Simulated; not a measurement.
# Fe_B (+1) in a 54-atom cell of BP (F-43m)

One charge state (+1) of a substitutional impurity in BP (F-43m), run in a cell of 54 host atoms with 1 B taken out and 1 Fe put in.

Calculated with an electronic-structure code; plane-wave PAW DFT, r2SCAN; relaxation and single points of a defect supercell at fixed charge in a uniform background.

### Step 1. The starting structure

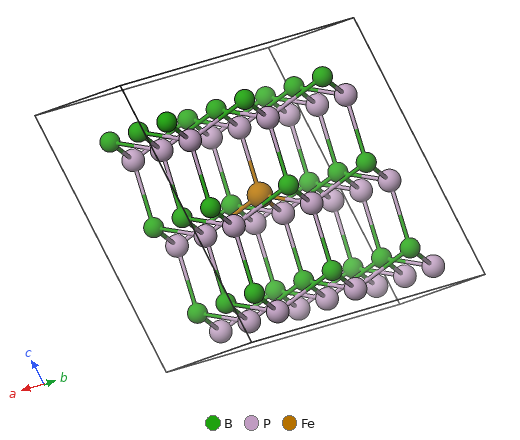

Start, viewed slightly off an axis; boron green, phosphorus pink, iron orange.

The cell holds 54 atoms: 26 B, 27 P and 1 Fe. Its edges and angles: a = 9.623 Å, b = 9.623 Å, c = 9.623 Å, α = 60.0°, β = 60.0°, γ = 60.0°. It derives from BP (space group F-43m). Nearest the centre at fractional (0.667, 0.333, 0.667): Fe47 at 0.00 Å, P22 at 1.96 Å, P40 at 1.96 Å, P24 at 1.96 Å, P28 at 1.96 Å, B41 at 3.21 Å, B35 at 3.21 Å, B29 at 3.21 Å. The cell carries charge +1.

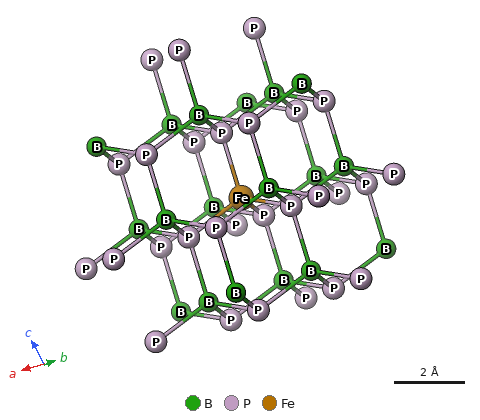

The atoms within 5 Å of the centre.

Screening for the image-charge correction: ε∞ = 9.31, ε0 = 9.42, computed on the host (DFPT, PBEsol, on the r2SCAN cell), and a cell off the functional's own equilibrium shifts the ionic part.

The cell's shortest repeat is 9.6 Å.

The total moment is held at 2 μB.

### Step 2. Relaxing the atoms, r2SCAN

Each atom starts 0.05 Å or so off its site in a random direction: a symmetric start keeps its symmetry, and would miss off-centre moves and Jahn–Teller distortions. Forces are taken on a 2×2×2 shifted mesh. The cell holds 1 electron fewer than the neutral one, with a uniform background that keeps it neutral on the whole. The moment is locked at 2 μB to get this spin state; other moments, where tried, are runs of their own.

qp1_M2.relax/input.yaml

```yaml
crystal:
  lattice:
    - [0.0, 6.80455623, 6.80455623]
    - [6.80455623, 0.0, 6.80455623]
    - [6.80455623, 6.80455623, 0.0]
  atoms:
    - { symbol: B, position: [0.0, 0.0, 0.0] }
    - { symbol: P, position: [0.25, 0.25, 0.25] }
    - { symbol: B, position: [0.0, 0.0, 0.33333333] }
    - { symbol: P, position: [0.25, 0.25, 0.58333333] }
    - { symbol: B, position: [0.0, 0.0, 0.66666667] }
    - { symbol: P, position: [0.25, 0.25, 0.91666667] }
    - { symbol: B, position: [0.0, 0.33333333, 0.0] }
    - { symbol: P, position: [0.25, 0.58333333, 0.25] }
    - { symbol: B, position: [0.0, 0.33333333, 0.33333333] }
    - { symbol: P, position: [0.25, 0.58333333, 0.58333333] }
    - { symbol: B, position: [0.0, 0.33333333, 0.66666667] }
    - { symbol: P, position: [0.25, 0.58333333, 0.91666667] }
    - { symbol: B, position: [0.0, 0.66666667, 0.0] }
    - { symbol: P, position: [0.25, 0.91666667, 0.25] }
    - { symbol: B, position: [0.0, 0.66666667, 0.33333333] }
    - { symbol: P, position: [0.25, 0.91666667, 0.58333333] }
    - { symbol: B, position: [0.0, 0.66666667, 0.66666667] }
    - { symbol: P, position: [0.25, 0.91666667, 0.91666667] }
    - { symbol: B, position: [0.33333333, 0.0, 0.0] }
    - { symbol: P, position: [0.58333333, 0.25, 0.25] }
    - { symbol: B, position: [0.33333333, 0.0, 0.33333333] }
    - { symbol: P, position: [0.58333333, 0.25, 0.58333333] }
    - { symbol: B, position: [0.33333333, 0.0, 0.66666667] }
    - { symbol: P, position: [0.58333333, 0.25, 0.91666667] }
    - { symbol: B, position: [0.33333333, 0.33333333, 0.0] }
    - { symbol: P, position: [0.58333333, 0.58333333, 0.25] }
    - { symbol: B, position: [0.33333333, 0.33333333, 0.33333333] }
    - { symbol: P, position: [0.58333333, 0.58333333, 0.58333333] }
    - { symbol: B, position: [0.33333333, 0.33333333, 0.66666667] }
    - { symbol: P, position: [0.58333333, 0.58333333, 0.91666667] }
    - { symbol: B, position: [0.33333333, 0.66666667, 0.0] }
    - { symbol: P, position: [0.58333333, 0.91666667, 0.25] }
    - { symbol: B, position: [0.33333333, 0.66666667, 0.33333333] }
    - { symbol: P, position: [0.58333333, 0.91666667, 0.58333333] }
    - { symbol: B, position: [0.33333333, 0.66666667, 0.66666667] }
    - { symbol: P, position: [0.58333333, 0.91666667, 0.91666667] }
    - { symbol: B, position: [0.66666667, 0.0, 0.0] }
    - { symbol: P, position: [0.91666667, 0.25, 0.25] }
    - { symbol: B, position: [0.66666667, 0.0, 0.33333333] }
    - { symbol: P, position: [0.91666667, 0.25, 0.58333333] }
    - { symbol: B, position: [0.66666667, 0.0, 0.66666667] }
    - { symbol: P, position: [0.91666667, 0.25, 0.91666667] }
    - { symbol: B, position: [0.66666667, 0.33333333, 0.0] }
    - { symbol: P, position: [0.91666667, 0.58333333, 0.25] }
    - { symbol: B, position: [0.66666667, 0.33333333, 0.33333333] }
    - { symbol: P, position: [0.91666667, 0.58333333, 0.58333333] }
    - { symbol: Fe, position: [0.66666667, 0.33333333, 0.66666667], spin: 2.0 }
    - { symbol: P, position: [0.91666667, 0.58333333, 0.91666667] }
    - { symbol: B, position: [0.66666667, 0.66666667, 0.0] }
    - { symbol: P, position: [0.91666667, 0.91666667, 0.25] }
    - { symbol: B, position: [0.66666667, 0.66666667, 0.33333333] }
    - { symbol: P, position: [0.91666667, 0.91666667, 0.58333333] }
    - { symbol: B, position: [0.66666667, 0.66666667, 0.66666667] }
    - { symbol: P, position: [0.91666667, 0.91666667, 0.91666667] }
  host:
    repeats: [3, 3, 3]
    atoms:
      - { symbol: B, position: [0.0, 0.0, 0.0] }
      - { symbol: P, position: [0.75, 0.75, 0.75] }
total_charge: 1
basis:
  ecutwfc: 500
  xc_grid: 2
hamiltonian:
  xc: r2scan
  pseudopotentials: { kind: paw, paw: { folder: soft_1 } }
kpoints:
  mp_grid: { grid: [2, 2, 2], shift: [0.5, 0.5, 0.5] }
magnetization:
  spin_polarized: true
  initial_magnetization: 2
  spin_locking: { lock_magnetization: hard }
scf:
  occupations: { method: fixed }
  max_iter: 100
output:
  forces: true
  charged_corrections:
    epsilon: 9.31
    static_epsilon: 9.42
    defect_position: [0.666667, 0.333333, 0.666667]
relax:
  f_tol: 0.02
  max_steps: 80
  random_displacement: { amplitude: 0.05, seed: 8535 }
checkpoint:
  write: "../qp1_M2.relax.run"
  compress: false
  write_wavefunctions: true
  write_every: 100000
```

Command:

```console
$ dft run input.yaml --threads 4 --pin off --max-ram 7536MiB --backend cpu --events-out ev --progress --plain --runs-dir out
```

Numbers of over 12 decimals in the logs are rounded to 6 here.

Log:

```text
[... repeated set-up lines and file paths are left out, and long positions are rounded to six places ...]
Warning: This run holds its total moment fixed (magnetization.spin_locking.lock_magnetization: hard) and mixes its density by anderson or broyden (scf.mixing.algorithm, typed or taken by auto). [...]
Engine: dft, aarch64-unknown-linux-gnu
Pseudopotentials: kind: paw
Pseudopotential: B, paw, valence charge 3, recommended cutoff 500 eV (meta_gga), soft_1/B.paw
Pseudopotential: P, paw, valence charge 5, recommended cutoff 500 eV (meta_gga), soft_1/P.paw
Pseudopotential: Fe, paw, valence charge 16, recommended cutoff 500 eV (meta_gga), soft_1/Fe.paw
Functional definition: r2SCAN
  parameter k0 = 0.174
  parameter k1 = 0.065
  parameter a1 = 4.9479
  exchange = r2scan_x(k0 = k0, k1 = k1, a1 = a1)
  correlation = r2scan_c
Crystal: 54 atoms, lattice volume = 630.129 Å³
Basis set: ecut = 500 eV, 16049 PW (Γ), exchange–correlation on 144×144×144 points (8 copies of the dense FFT grid, shifted against one another)
Bands: 169, of which v1, the nominal top of the filled ones, is band 114 counted from 1 (113 counted from 0)
Symmetry: 1 space group operations
k-points: 4 of 8 (time reversal used)
Non-local potential: B, projectors of the file, l = 0: 2, l = 1: 2, l = 2: 1
Non-local potential: P, projectors of the file, l = 0: 2, l = 1: 2, l = 2: 1
Non-local potential: Fe, projectors of the file, l = 0: 3, l = 1: 2, l = 2: 3, l = 3: 1
PAW form: soft (Blöchl's): semilocal exchange-correlation on the pseudo side does not see the compensation charge
PAW frozen core: B, regenerated for the run's functional (the file was generated under x = pbe(κ = 0.804, μ = 0.219515), c = pbe(β = 0.066725))
PAW frozen core: P, regenerated for the run's functional (the file was generated under x = pbe(κ = 0.804, μ = 0.219515), c = pbe(β = 0.066725))
PAW frozen core: Fe, regenerated for the run's functional (the file was generated under x = pbe(κ = 0.804, μ = 0.219515), c = pbe(β = 0.066725))
PAW one-centre angular grid: B, 302 points (default); XC on 223 of its mesh's 2233 points in the sphere
PAW one-centre angular grid: P, 302 points (default); XC on 160 Gauss nodes
PAW one-centre angular grid: Fe, 590 points (default); XC on 160 Gauss nodes
Initial density: superposition of atomic densities (chi_scale 0.1, normalization cell)
Starting moments: Σ|m| = 2 μB on 1 of 54 sites
Initial wavefunctions: pseudopotential atomic-orbital guess
Functional: x = r2scan, c = r2scan; τ floored in thin density (d = 2e-4 eV/Å³)
SCF iter   1: F=—  HF=-29095.414067 eV  |F-HF|=—  |Δ(HF+E_count)|=         —  Δρ=6.36e-2 (↑4.31e-2 ↓6.36e-2)  dr2=8.09e1  dr2_τ=1.46e0  dr2_m=1.98e0  M=2.000 μB ∫|m|=2.013 μB  β_m=1.20  ethr=3.10e-3  ⟨swp⟩=5.8  Hψ=5011  notcnv=0  defer=401
preconditioner: auto → Resta (q_TF=auto, 2.303 Å⁻¹)  ε∞=4.7  [insulator: Δε(μ)=0.082 eV  Ē_g=11.471 eV  n_scr=136 (ndim 8)  ℏωp=21.9 eV  f_vac=0.000  ε∞_Penn≈4.7]
spin=Collinear: Resta preconditioning applied to the charge; magnetization (m = ρ↑ − ρ↓) channel mixes plain (no charge-response kernel on spin).
SCF iter   2: F=—  HF=-29089.041213 eV  |F-HF|=—  |Δ(HF+E_count)|=    6.37e0  Δρ=5.83e-2 (↑4.08e-2 ↓5.83e-2)  dr2=6.13e1  dr2_τ=2.63e-1  dr2_m=8.10e-1  M=2.000 μB ∫|m|=2.197 μB  β_m=1.20  ethr=3.10e-3  ⟨swp⟩=5.0  Hψ=2516  notcnv=0  defer=418  κ⁻¹=1.0e0(r=1)
SCF iter   3: F=—  HF=-29085.850334 eV  |F-HF|=—  |Δ(HF+E_count)|=    3.19e0  Δρ=2.88e-2 (↑2.61e-2 ↓2.88e-2)  dr2=2.20e1  dr2_τ=4.06e-2  dr2_m=7.23e-2  M=2.000 μB ∫|m|=2.116 μB  β_m=1.20  ethr=3.10e-3  ⟨swp⟩=4.0  Hψ=2413  notcnv=0  defer=416  κ⁻¹=1.9e-2(r=2)
SCF iter   4: F=—  HF=-29083.380148 eV  |F-HF|=—  |Δ(HF+E_count)|=    2.47e0  Δρ=1.14e-2 (↑1.05e-2 ↓1.14e-2)  dr2=2.80e0  dr2_τ=1.55e-2  dr2_m=2.41e-2  M=2.000 μB ∫|m|=2.228 μB  β_m=1.20  ethr=3.10e-3  ⟨swp⟩=3.0  Hψ=2119  notcnv=0  defer=423  κ⁻¹=3.8e-3(r=3)
SCF iter   5: F=—  HF=-29083.349749 eV  |F-HF|=—  |Δ(HF+E_count)|=   3.04e-2  Δρ=4.96e-3 (↑4.47e-3 ↓4.96e-3)  dr2=5.64e-1  dr2_τ=1.56e-3  dr2_m=1.16e-2  M=2.000 μB ∫|m|=2.141 μB  β_m=1.20  ethr=1.23e-3  ⟨swp⟩=2.2  Hψ=1561  notcnv=0  defer=424  κ⁻¹=5.6e-4(r=4)
SCF iter   6: F=—  HF=-29083.313561 eV  |F-HF|=—  |Δ(HF+E_count)|=   3.62e-2  Δρ=3.78e-3 (↑1.17e-3 ↓3.78e-3)  dr2=1.22e-1  dr2_τ=5.92e-4  dr2_m=1.92e-2  M=2.000 μB ∫|m|=2.100 μB  β_m=1.20  ethr=2.47e-4  ⟨swp⟩=2.9  Hψ=2295  notcnv=0  defer=424  κ⁻¹=1.2e-4(r=5)
SCF iter   7: F=—  HF=-29083.343569 eV  |F-HF|=—  |Δ(HF+E_count)|=   3.00e-2  Δρ=9.01e-4 (↑7.31e-4 ↓9.01e-4)  dr2=1.18e-2  dr2_τ=2.21e-4  dr2_m=4.31e-4  M=2.000 μB ∫|m|=2.105 μB  β_m=1.20  ethr=5.37e-5  ⟨swp⟩=2.8  Hψ=1945  notcnv=0  defer=424  κ⁻¹=3.3e-5(r=6)
SCF iter   8: F=—  HF=-29083.347969 eV  |F-HF|=—  |Δ(HF+E_count)|=   4.40e-3  Δρ=5.97e-4 (↑5.05e-4 ↓5.97e-4)  dr2=4.15e-3  dr2_τ=8.95e-5  dr2_m=3.17e-4  M=2.000 μB ∫|m|=2.116 μB  β_m=1.20  ethr=5.19e-6  ⟨swp⟩=2.1  Hψ=1888  notcnv=0  defer=424  κ⁻¹=3.9e-6(r=7)
SCF iter   9: F=—  HF=-29083.350034 eV  |F-HF|=—  |Δ(HF+E_count)|=   2.07e-3  Δρ=1.78e-4 (↑1.54e-4 ↓1.78e-4)  dr2=3.66e-4  dr2_τ=6.45e-6  dr2_m=3.45e-5  M=2.000 μB ∫|m|=2.115 μB  β_m=1.20  ethr=1.82e-6  ⟨swp⟩=2.6  Hψ=2050  notcnv=0  defer=424  κ⁻¹=3.1e-7(r=8)
SCF iter  10: F=—  HF=-29083.350327 eV  |F-HF|=—  |Δ(HF+E_count)|=   2.93e-4  Δρ=7.77e-5 (↑6.49e-5 ↓7.77e-5)  dr2=8.73e-5  dr2_τ=7.75e-7  dr2_m=1.67e-6  M=2.000 μB ∫|m|=2.109 μB  β_m=1.20  ethr=1.61e-7  ⟨swp⟩=2.1  Hψ=1872  notcnv=0  defer=424  κ⁻¹=3.8e-7(r=8)
SCF iter  11: F=—  HF=-29083.350503 eV  |F-HF|=—  |Δ(HF+E_count)|=   1.75e-4  Δρ=1.01e-4 (↑2.07e-5 ↓1.01e-4)  dr2=1.13e-4  dr2_τ=4.51e-7  dr2_m=1.31e-5  M=2.000 μB ∫|m|=2.107 μB  β_m=1.20  ethr=3.83e-8  ⟨swp⟩=2.5  Hψ=1881  notcnv=0  defer=424  κ⁻¹=6.5e-7(r=8)
SCF iter  12: F=—  HF=-29083.350522 eV  |F-HF|=—  |Δ(HF+E_count)|=   1.97e-5  Δρ=4.24e-5 (↑9.87e-6 ↓4.24e-5)  dr2=2.27e-5  dr2_τ=1.25e-7  dr2_m=2.46e-6  M=2.000 μB ∫|m|=2.107 μB  β_m=1.20  ethr=3.83e-8  ⟨swp⟩=1.5  Hψ=1136  notcnv=0  defer=424  κ⁻¹=2.9e-7(r=8)
SCF iter  13: F=—  HF=-29083.350541 eV  |F-HF|=—  |Δ(HF+E_count)|=   1.85e-5  Δρ=1.18e-5 (↑8.37e-6 ↓1.18e-5)  dr2=1.23e-6  dr2_τ=2.01e-8  dr2_m=3.32e-7  M=2.000 μB ∫|m|=2.107 μB  β_m=1.20  ethr=4.39e-9  ⟨swp⟩=4.5  Hψ=3602  notcnv=0  κ⁻¹=3.2e-7(r=8)
SCF iter  14: F=-29083.350556 eV  HF=-29083.350550 eV  |F-HF|=5.84e-6  |Δ(HF+E_count)|=   9.53e-6  Δρ=8.83e-6 (↑6.10e-6 ↓8.83e-6)  dr2=4.44e-7  dr2_τ=5.35e-9  dr2_m=2.33e-7  M=2.000 μB ∫|m|=2.107 μB  ethr=5.39e-10  ⟨swp⟩=4.0  Hψ=3277  notcnv=0
SCF 1 converged in 14 iterations: F = -29083.350556 eV  dr2 = 4.44e-7
[...]
relax step   6: F+E_penalty+E_count = -29086.18691800 eV  Δ(F+E_penalty+E_count) = -3.750e-5 eV  max|allowed force component| = 5.116e-3 eV/Å  Δτ_max = 0.0016 Å  (6 SCF iters, accepted)
SCF iter   1: F=—  HF=-29086.187039 eV  |F-HF|=—  |Δ(HF+E_count)|=         —  Δρ=7.22e-5 (↑2.78e-5 ↓7.22e-5)  dr2=1.31e-5  dr2_τ=3.58e-5  dr2_m=7.59e-6  M=2.000 μB ∫|m|=2.657 μB  β_m=1.20  ethr=6.78e-8  ⟨swp⟩=5.0  Hψ=2699  notcnv=0  defer=424
SCF iter   2: F=—  HF=-29086.186923 eV  |F-HF|=—  |Δ(HF+E_count)|=   1.16e-4  Δρ=3.10e-5 (↑3.10e-5 ↓2.86e-5)  dr2=6.31e-6  dr2_τ=1.85e-7  dr2_m=1.82e-7  M=2.000 μB ∫|m|=2.657 μB  β_m=1.20  ethr=5.74e-9  ⟨swp⟩=2.8  Hψ=2345  notcnv=0  defer=424  κ⁻¹=1.0e0(r=1)
SCF iter   3: F=—  HF=-29086.186925 eV  |F-HF|=—  |Δ(HF+E_count)|=   2.32e-6  Δρ=2.20e-5 (↑2.09e-5 ↓2.20e-5)  dr2=3.37e-6  dr2_τ=9.67e-8  dr2_m=1.13e-8  M=2.000 μB ∫|m|=2.657 μB  β_m=1.20  ethr=2.77e-9  ⟨swp⟩=2.0  Hψ=1876  notcnv=0  defer=424  κ⁻¹=1.8e-2(r=2)
SCF iter   4: F=—  HF=-29086.186928 eV  |F-HF|=—  |Δ(HF+E_count)|=   2.62e-6  Δρ=1.03e-5 (↑9.53e-6 ↓1.03e-5)  dr2=1.37e-6  dr2_τ=1.48e-8  dr2_m=1.13e-8  M=2.000 μB ∫|m|=2.657 μB  β_m=1.20  ethr=1.48e-9  ⟨swp⟩=2.1  Hψ=1879  notcnv=0  defer=424  κ⁻¹=1.7e-2(r=3)
SCF iter   5: F=—  HF=-29086.186928 eV  |F-HF|=—  |Δ(HF+E_count)|=   4.88e-7  Δρ=4.37e-6 (↑3.86e-6 ↓4.37e-6)  dr2=1.68e-7  dr2_τ=2.49e-9  dr2_m=3.60e-9  M=2.000 μB ∫|m|=2.657 μB  β_m=1.20  ethr=5.99e-10  ⟨swp⟩=2.5  Hψ=1882  notcnv=0  defer=424  κ⁻¹=2.2e-3(r=4)
SCF iter   6: F=-29086.186929 eV  HF=-29086.186929 eV  |F-HF|=8.53e-8  |Δ(HF+E_count)|=   1.65e-7  Δρ=2.95e-6 (↑2.42e-6 ↓2.95e-6)  dr2=6.79e-8  dr2_τ=7.61e-10  dr2_m=1.11e-9  M=2.000 μB ∫|m|=2.657 μB  ethr=4.39e-11  ⟨swp⟩=4.9  Hψ=3522  notcnv=0
SCF 7 converged in 6 iterations: F = -29086.186929 eV  dr2 = 6.79e-8
relax step   7: F+E_penalty+E_count = -29086.18692872 eV  Δ(F+E_penalty+E_count) = -1.072e-5 eV  max|allowed force component| = 1.152e-3 eV/Å  Δτ_max = 0.0014 Å  (6 SCF iters, accepted)
NSCF: frozen V_eff on 4 k-points
the band table was solved once a step of the walk had ended and its energy, with any forces and stress, was formed, with the checks that follow a solve (8146 applications of the Hamiltonian). They found nothing against the state; [...]
iter 1 solved again at ethr=2.98e-11 eV; its pass at ethr=3.10e-3 eV (dr2=6.80e-8 eV) is discarded
SCF iter   1: F=—  HF=-29086.186929 eV  |F-HF|=—  |Δ(HF+E_count)|=         —  Δρ=2.95e-6 (↑2.42e-6 ↓2.95e-6)  dr2=6.79e-8  dr2_τ=7.61e-10  dr2_m=1.11e-9  M=2.000 μB ∫|m|=2.657 μB  β_m=1.20  ethr=2.98e-11  ⟨swp⟩=1.0  Hψ=3776  notcnv=0
SCF iter   2: F=-29086.186929 eV  HF=-29086.186929 eV  |F-HF|=6.41e-8  |Δ(HF+E_count)|=   4.30e-8  Δρ=2.56e-6 (↑1.93e-6 ↓2.56e-6)  dr2=4.44e-8  dr2_τ=4.72e-10  dr2_m=8.71e-10  M=2.000 μB ∫|m|=2.657 μB  ethr=2.98e-11  ⟨swp⟩=3.5  Hψ=3212  notcnv=0
SCF 8 converged in 2 iterations: F = -29086.186929 eV  dr2 = 4.44e-8
NSCF: frozen V_eff on 4 k-points
the band table was solved once a step of the walk had ended and its energy, with any forces and stress, was formed, with the checks that follow a solve (5036 applications of the Hamiltonian). They found nothing against the state; [...]
SCF converged after 2 iterations
Stability not checked: this state was not tested for a lower state beside it, because the mixer in use, unlike msr1, does not test its closes by its own steps (another_mixer; see scf.mixing.algorithm and scf.lower_state_search)
Magnetization: 2.0000 μB (115.0000 up, 113.0000 down)
Absolute magnetization: 2.6637 μB (∫|ρ↑−ρ↓|, with the PAW one-centre terms)
Spin contamination: 0.2413 ħ² per cell (⟨S²⟩ above its minimum at these occupations)
Per-site moments (μB) at R_I (Å): [(-0.000244239, 0.808113), (-0.00049942, 0.809323), (-0.00019383, 0.808228), [... 51 left out ...]
Free energy (F): -29086.186929 eV
Harris-Foulkes:  -29086.186929 eV  (|F-HF|=6.41e-8)
Internal energy: -29086.186929 eV  (E = F + TS)
E sigma→0 (E₀):  -29086.186929 eV
Fermi energy:    9.728276 (↑ 9.827513, ↓ 9.065363) eV
--- Per-component energies (eV) ---
  E_band       = 161.241332
  E_kinetic    = 3537.659687
  E_local      = -5606.177201  (includes V_loc(G=0)·N_el)
  E_nonlocal   = 1336.405427
  E_hartree    = 2212.874659
  E_xc         = -2807.403663
  E_vxc        = -3048.516993  (∫ρ·V_xc dr)
  E_paw        = -18749.246176  (= ΣΔE_a)
  E_vpaw       = -626.309475  (= ΣTr[D̂ρ^β])
  E_aug_tail   = -0.001144  (compensation charges beyond the density's cutoff)
  E_vtau       = 142.433917  (kinetic-family band-sum trace: ∫τ·v_τ [+ j·A + Jᵃ·Aᵃ] dr)
  E_ewald      = -9007.076804
  E_core_change = -3.221712  (= ΣΔE_core)
  E_smearing   = -0.000000  (= −TS)
  E_closure    = -0.000000  (closes the sum)
  E_deformation_potential = 16.545147  (in the stress; not in F)
  Σ components = -29086.186929   (vs F -29086.186929, Δ=0.00e0)
--- Forces (eV/Å), atoms counted from 1 ---
  atom   1  B     -0.00013530    -0.00010710     0.00011379
  atom   2  P     -0.00016284    -0.00003837    -0.00004231
  [... 19 atoms left out ...]
  atom  22  P     -0.00053623    -0.00117644    -0.00055935
  [... 1 atom left out ...]
  atom  24  P      0.00038387    -0.00019303    -0.00017062
  atom  25  B      0.00010834     0.00042608     0.00008175
  [... 2 atoms left out ...]
  atom  28  P     -0.00049973     0.00065659    -0.00057077
  atom  29  B      0.00022424     0.00046098     0.00047073
  [... 5 atoms left out ...]
  atom  35  B      0.00013659    -0.00024813     0.00046194
  [... 4 atoms left out ...]
  atom  40  P      0.00050825    -0.00027804     0.00012480
  atom  41  B      0.00010503     0.00000071     0.00008611
  [... 3 atoms left out ...]
  atom  45  B      0.00033687     0.00043830    -0.00010229
  [... 1 atom left out ...]
  atom  47  Fe     0.00025617     0.00045769     0.00032440
  [... 7 atoms left out ...]
  max |Σ_I F_I| component: 2.59e-3 eV/Å
--- Charged-cell corrections in eV (Makov–Payne, q = +1.000 e, ε = 9.420) ---
  F (periodic)     = -29086.186929  (uncorrected; the corrections below are reported, never added to it)
  E_corr1          = +0.257494  (monopole, q²α_M/2εL)
  F Makov-Payne    = -29085.929435  (F + E_corr1; no measured alignment; for a localised charge, not one spread in a band: unchecked)
  no potential alignment in this run, which stands beside a crystal: run the host's input off dft write-host-input, and read the two finished runs by dft place-levels (neither reads a slab, a wire or a sheet, whose cell leaves a vacuum)
--- Band table (eV; the first three rows and the last of 8) ---
  k-point 0 ↑: bands = ["-82.2703", "-47.7479", "-46.6542", "-46.6447", [... 161 left out ...] "15.7813", "15.8204", "15.8799", "16.0931"]
  k-point 1 ↑: bands = ["-82.2703", "-47.7479", "-46.6542", "-46.6447", [... 161 left out ...] "15.7277", "15.8668", "15.8788", "16.0752"]
  [... further k-points left out ...]
--- Relaxed structure (7 steps of the walk, 7 accepted, 0 SCFs on fresh bases) ---
  F+E_penalty+E_count = -29086.18692872 eV   max|allowed force component| = 1.152e-3 eV/Å
  atoms:
    - { symbol: B, position: [0.000871, -0.000776, 0.000204] }
    - { symbol: P, position: [0.250754, 0.249411, 0.250083] }
    [... 19 atoms left out ...]
    - { symbol: P, position: [0.576254, 0.244052, 0.575590] }
    [... 1 atom left out ...]
    - { symbol: P, position: [0.577037, 0.241204, 0.939135] }
    - { symbol: B, position: [0.330567, 0.334299, 0.000320] }
    [... 2 atoms left out ...]
    - { symbol: P, position: [0.575234, 0.606194, 0.574567] }
    - { symbol: B, position: [0.330337, 0.334329, 0.666915] }
    [... 5 atoms left out ...]
    - { symbol: B, position: [0.329767, 0.668513, 0.666918] }
    [... 4 atoms left out ...]
    - { symbol: P, position: [0.939819, 0.241196, 0.576365] }
    - { symbol: B, position: [0.668509, -0.002921, 0.667841] }
    [... 3 atoms left out ...]
    - { symbol: B, position: [0.667582, 0.334333, 0.329670] }
    [... 1 atom left out ...]
    - { symbol: Fe, position: [0.667671, 0.333954, 0.666987] }
    [... 7 atoms left out ...]
```

The job ended after 19 min (4 threads of Arm Neoverse N1, shared host; peak memory 3.7 GiB; 75 min of CPU time).

(Part 1 of 2 ends here.)

[Logs are printed without paths, hosts, clocks, repeated set-up lines and the standing remarks that a program may print on its own settings, such as how far it seeks lower states.]

[Hosts, paths, dates, database ids (printed as entryN), source tags and the programs' standing remarks are cut or masked in the printed files.]

[A defect's name tells the site on which it was built; relaxed atoms can leave that site.]

[For some hosts the program warned that the k-mesh of the response run may be too coarse for force constants and the static dielectric constant; such warnings are not shown here.]
